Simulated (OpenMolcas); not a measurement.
**Multiconfigurational calculation, with input and output: Cr⁴⁺**

- system: Cr⁴⁺, among 3 point charges of −2 e at 1.99 Å, trigonal planar (D3h), whose field is part of the energies.
- method: state-averaged SS-CASPT2, IPEA shift 0.25, imaginary shift 0.1 hartree, closed shells 3s 3p correlated, active space 2 electrons in the shell 3d, basis ANO-RCC-VTZP, DKH2 scalar Hamiltonian, spin-orbit coupling by RASSI with atomic mean-field integrals (OpenMolcas)

### Input file
```
&GATEWAY
Coord
1

Cr 0.0 0.0 0.0
Basis=ANO-RCC-VTZP
Group=NoSym
NoMove
AngMom=0.0 0.0 0.0
AMFI
XField
3 Angstrom 0
1.990000 0.000000 0.000000 -2.000000
-0.995000 1.723391 0.000000 -2.000000
-0.995000 -1.723391 0.000000 -2.000000
&SEWARD
&RASSCF
FileOrb=start.orb
Symmetry=1
Spin=3
nActEl=2 0 0
Inactive=9
Ras2=5
CIRoot=10 10 1
SDav=10
CIMx=300
Iter=120 100
PrWF=0.3
OrbListing=Nothing
MaxOrb=0
>>> COPY $Project.JobIph JOB001
&RASSCF
FileOrb=start.orb
Symmetry=1
Spin=1
nActEl=2 0 0
Inactive=9
Ras2=5
CIRoot=15 15 1
SDav=15
CIMx=300
Iter=120 100
PrWF=0.3
OrbListing=Nothing
MaxOrb=0
>>> COPY $Project.JobIph JOB002
&RASSI
NrOfJobIphs=2 10 15
1 2 3 4 5 6 7 8 9 10
1 2 3 4 5 6 7 8 9 10 11 12 13 14 15
IphNames
JOB001
JOB002
EJob
SpinOrbit
DIPRint=1.0
SOCoupling=1000.0
Subsets=2
Property=9
'ANGMOM' 1 'ANGMOM' 2 'ANGMOM' 3 'MLTPL  1' 1 'MLTPL  1' 2 'MLTPL  1' 3
'AMFI' 1 'AMFI' 2 'AMFI' 3
SOProperty=3
'ANGMOM' 1 'ANGMOM' 2 'ANGMOM' 3
>>> COPY JOB001 $Project.JobIph
&CASPT2
Multistate=10 1 2 3 4 5 6 7 8 9 10
NoMult
Frozen=5
IPEA=0.25
Imaginary=0.1
MaxIter=60
WThr=0.0 0.3 0.05
PrWF=0.5
NoMix
>>> COPY JOB002 $Project.JobIph
&CASPT2
Multistate=15 1 2 3 4 5 6 7 8 9 10 11 12 13 14 15
NoMult
Frozen=5
IPEA=0.25
Imaginary=0.1
MaxIter=60
WThr=0.0 0.3 0.05
PrWF=0.5
NoMix
```

The file start.orb holds starting orbitals from an earlier step. A driver script formed the levels outside the program, from RASSI's spin-orbit matrix and the CASPT2 energies (for multi-state variants, the effective Hamiltonian), averaged over the components of each term or state. The log and the time are those of the CASPT2 step.

Hardware: 1 thread of Arm Neoverse V1, 24 GiB of memory available, shared host.

Run as:
```bash
OMP_NUM_THREADS=1 MOLCAS_MEM=1689 MOLCAS_PROJECT=a pymolcas a.inp > a.log  # once for each step of the input, in one work folder
```

### The program's output (extracts)
```
--- CASPT2 ---
Orbital specifications:
      -----------------------

      Symmetry species                           1
                                                 a
      Frozen orbitals                            5
      Inactive orbitals                          4
      Active orbitals                            5
      Secondary orbitals                        45
      Deleted orbitals                           0
      Number of basis functions                 59
Type of calculation                        SS-CASPT2
      Fock operator                              state-specific
      IPEA shift                                 0.25
      Real shift                                 0.00
      Imaginary shift                            0.10
      The input orbitals will be transformed to quasi-canonical
Reference energy:       -1052.4046743621
      E2 (Non-variational):      -0.3000969002
      Shift correction:          -0.0000619060
      E2 (Variational):          -0.3001588061
      Total energy:           -1052.7048331682
      Residual norm:              0.0000001117
      Reference weight:           0.96177
      Contributions to the CASPT2 correlation energy
      Active & Virtual Only:         -0.0056907458
      One Inactive Excited:          -0.1099230648
      Two Inactive Excited:          -0.1844830896
Reference energy:       -1052.4006357852
      E2 (Non-variational):      -0.3022574527
      Shift correction:          -0.0000639809
      E2 (Variational):          -0.3023214336
      Total energy:           -1052.7029572189
      Residual norm:              0.0000002707
      Reference weight:           0.96111
      Contributions to the CASPT2 correlation energy
      Active & Virtual Only:         -0.0059364346
      One Inactive Excited:          -0.1111112318
      Two Inactive Excited:          -0.1852097863
::    CASPT2 Root  1     Total energy:  -1052.70483317
::    CASPT2 Root  2     Total energy:  -1052.70295722
::    CASPT2 Root  3     Total energy:  -1052.70295714
::    CASPT2 Root  4     Total energy:  -1052.68755849
::    CASPT2 Root  5     Total energy:  -1052.68726241
::    CASPT2 Root  6     Total energy:  -1052.68535608
::    CASPT2 Root  7     Total energy:  -1052.68525853
::    CASPT2 Root  8     Total energy:  -1052.63007086
::    CASPT2 Root  9     Total energy:  -1052.63007095
::    CASPT2 Root 10     Total energy:  -1052.58595655
--- CASPT2 ---
Orbital specifications:
      -----------------------

      Symmetry species                           1
                                                 a
      Frozen orbitals                            5
      Inactive orbitals                          4
      Active orbitals                            5
      Secondary orbitals                        45
      Deleted orbitals                           0
      Number of basis functions                 59
Type of calculation                        SS-CASPT2
      Fock operator                              state-specific
      IPEA shift                                 0.25
      Real shift                                 0.00
      Imaginary shift                            0.10
      The input orbitals will be transformed to quasi-canonical
Reference energy:       -1052.3295089083
      E2 (Non-variational):      -0.3147973982
      Shift correction:          -0.0000716121
      E2 (Variational):          -0.3148690102
      Total energy:           -1052.6443779185
      Residual norm:              0.0000001876
      Reference weight:           0.95838
      Contributions to the CASPT2 correlation energy
      Active & Virtual Only:         -0.0133440893
      One Inactive Excited:          -0.1091973743
      Two Inactive Excited:          -0.1922559347
Reference energy:       -1052.3295089072
      E2 (Non-variational):      -0.3146711904
      Shift correction:          -0.0000715502
      E2 (Variational):          -0.3147427406
      Total energy:           -1052.6442516478
      Residual norm:              0.0000001843
      Reference weight:           0.95841
      Contributions to the CASPT2 correlation energy
      Active & Virtual Only:         -0.0133790234
      One Inactive Excited:          -0.1091720960
      Two Inactive Excited:          -0.1921200710
::    CASPT2 Root  1     Total energy:  -1052.64437792
::    CASPT2 Root  2     Total energy:  -1052.64425165
::    CASPT2 Root  3     Total energy:  -1052.63444988
::    CASPT2 Root  4     Total energy:  -1052.63892452
::    CASPT2 Root  5     Total energy:  -1052.63892448
::    CASPT2 Root  6     Total energy:  -1052.61241042
::    CASPT2 Root  7     Total energy:  -1052.60861763
::    CASPT2 Root  8     Total energy:  -1052.60861759
::    CASPT2 Root  9     Total energy:  -1052.60087481
::    CASPT2 Root 10     Total energy:  -1052.60068640
::    CASPT2 Root 11     Total energy:  -1052.58492405
::    CASPT2 Root 12     Total energy:  -1052.58490854
::    CASPT2 Root 13     Total energy:  -1052.55008656
::    CASPT2 Root 14     Total energy:  -1052.55018756
::    CASPT2 Root 15     Total energy:  -1052.45039678
```

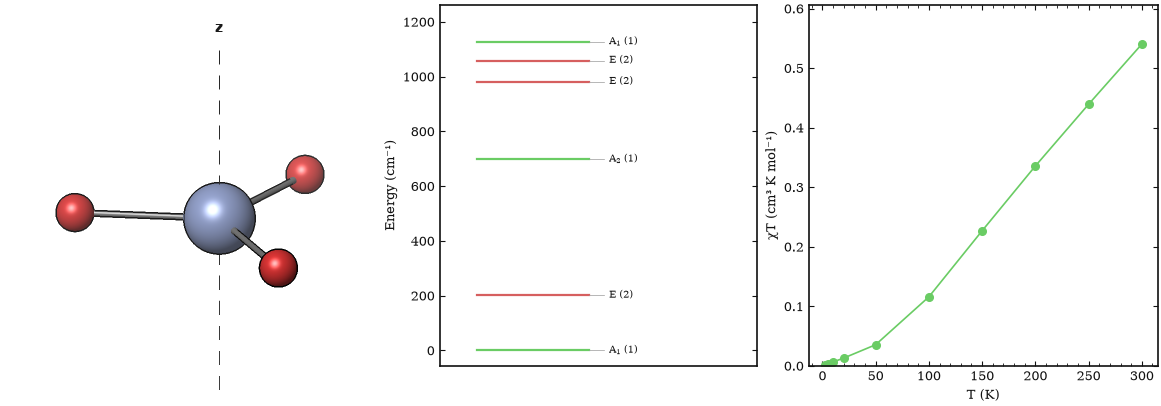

Cr⁴⁺ (3d²) among 3 point charges of −2 e at 1.99 Å, arranged as: trigonal planar (D3h), with its levels and susceptibility. Labels give the representation in O, Td, D4 or D3 as the site allows (double group for half-integer spin) where it could be assigned and, in brackets, the degeneracy; spin-free states, where drawn, share the zero of the spin-orbit levels. Powder susceptibility by Van Vleck's formula. The ground level is A₁, non-degenerate, 100 % from states of spin multiplicity 3. The next level lies at 201 cm⁻¹ (E). χT is close to 0 cm³ K mol⁻¹ at 2 K and 0.540 at 300 K, an effective moment of 2.08 μB.

### Key numbers

```
                                 quantity                value
                                  outcome            converged
      energy of the lowest spin-free term  −1052.70483 hartree
    energy of the lowest spin-orbit level  −1052.70689 hartree
                CASPT2 correlation energy      −0.3002 hartree
largest spread among components of a term            65.0 cm⁻¹
                  lowest reference weight                0.953
                                wall time                5.9 s
```

### Remarks

The components of ³E, which symmetry makes degenerate, are split by 65 cm⁻¹ in CASPT2. This is an artefact; the levels of such states rest on averages and are uncertain by about as much. Caveats: point charges lack covalency, field too small at true ligand charges.
